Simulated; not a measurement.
# What the image correction does: V_F in NaF

An F vacancy (V_F) in NaF (Fm3̄m), in a supercell of 54 atoms, by PBEsol. The same total energies are turned into formation energies twice: with the image charges screened by the host's static dielectric constant, and with no screening of the image charge.

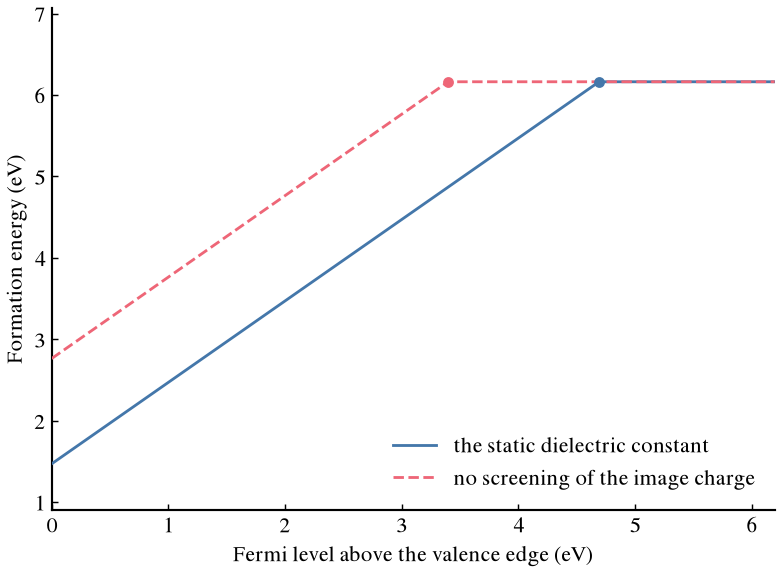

| charge state | static dielectric constant (eV) | no screening of the image charge (eV) | difference (eV) |
| --- | --- | --- | --- |
| +1 | 1.47 | 2.76 | 1.29 |
| 0 | 6.16 | 6.16 | 0.00 |

The image correction then takes the full Coulomb energy of point charges in vacuum; the state +1 shifts up by 1.29 eV, while the neutral one stays. ε(+1/0) moves from 4.69 to 3.40 eV above the valence edge. Energies are for the Fermi level at the valence edge, with pure elements as references.

Values given without a source come from calculations.

Wall times in the study that this comes from, which may hold more runs than are used here, all on 4 threads of Arm Neoverse V2, shared host:

| run | level | formula | atoms | charge | k-mesh | cutoff | runs | wall time |
| --- | --- | --- | --- | --- | --- | --- | --- | --- |
| relaxation of atoms | PBEsol, spin-polarised | Na27F26 | 53 | 0 | 1×1×1 | 420 eV | 1 | 35 s |
| relaxation of atoms | PBEsol | Na27F26 | 53 | +1 | 1×1×1 | 420 eV | 1 | 18 s |
| SCF | PBEsol | NaF | 2 | 0 | 3×3×3 | 420 eV | 1 | 0.25 s |
| SCF and fields at the nuclei, from a saved state | PBEsol, spin-polarised | Na27F26 | 53 | 0 | 1×1×1 | 420 eV | 1 | 13 s |
| SCF, from a saved state | PBEsol | Na27F26 | 53 | +1 | 1×1×1 | 420 eV | 9 | 2.9 to 6.5 s each |
| SCF, from a saved state | PBEsol, spin-polarised | Na27F26 | 53 | 0 | 1×1×1 | 420 eV to 820 eV | 25 | 3.7 to 43 s each |
| SCF and bands | PBEsol | NaF | 2 | 0 | 3×3×3 to 10×10×10 | 420 eV | 2 | 0.5 to 0.71 s each |
| place-levels (post-processing) | PBEsol | Na27F26 | 53 | 0 | – | – | 1 | 0.18 s |
| SCF | PBEsol, spin-polarised | Na27F26 | 53 | 0 | 1×1×1 | 820 eV | 1 | 47 s |
| SCF and states at listed k-points, from a saved state | PBEsol | NaF | 2 | 0 | 10×10×10 | 420 eV | 1 | 0.4 s |
| relaxation of atoms, from a saved state | PBEsol, spin-polarised | Na27F26 | 53 | 0 | 1×1×1 | 420 eV | 1 | 40 s |
| phonons of some atoms, from a saved state | PBEsol, spin-polarised | Na27F26 | 53 | 0 | 1×1×1 | 420 eV | 1 | 12 min |
| place-levels (post-processing) (altered settings) | PBEsol | Na27F26 | 53 | 0 | – | – | 1 | 0.18 s |

Each time is that of one step. Some steps read the files of earlier runs, which need not all be listed here.
